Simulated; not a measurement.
# Electron bands of CuI

CuI, hexagonal, space group P6₃mc (No. 186), a = 4.131 Å and c = 6.812 Å. These bands were taken from an LDA calculation by the program (a plane-wave cutoff of 420 eV and 9 × 9 × 4 k-points). Dots are the computed points. Zero is the top of the valence band.

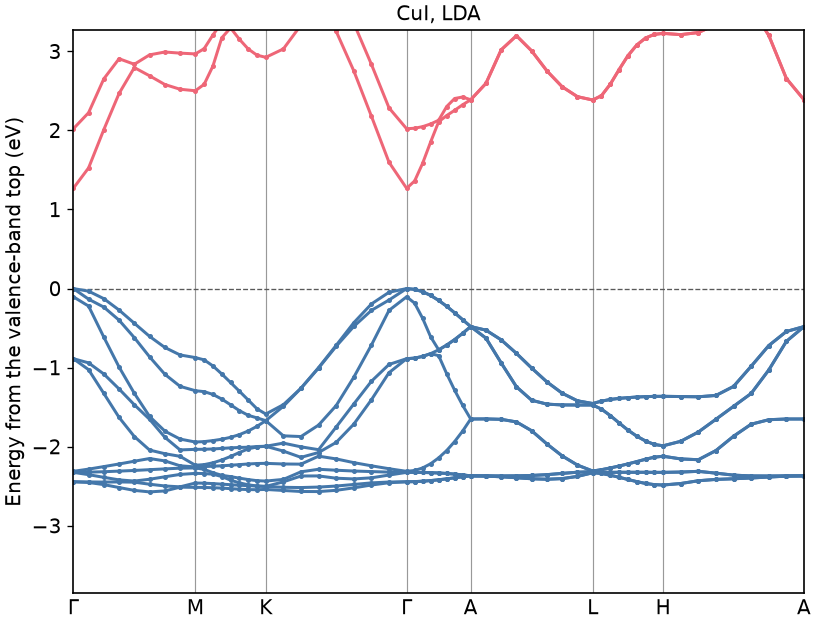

## Read from the plot

1. Where on the path does the valence band peak?
2. Where does the lowest empty state lie?
3. Is the gap on this path direct, and how large is it?

## Answers

1. At Γ.
2. At Γ.
3. Direct, 1.27 eV.

Gaps from LDA tend to fall short of measured ones, often by a third or more. No spin–orbit coupling is included, which for I changes the bands noticeably. This is not the usual form of CuI, which has the space group F4̄3m.

Measured cost of the runs behind these results (LDA, CuI, 4 atoms, k-mesh 9×9×4, cutoff 420 eV), all on 2 threads of Intel Xeon Platinum 8488C (Sapphire Rapids), shared host:

| run | dense mesh | wall time |
| --- | --- | --- |
| cell relaxation | – | 20 s |
| SCF, dense-mesh levels and bands, from a saved state | 18×18×10 | 34 s |
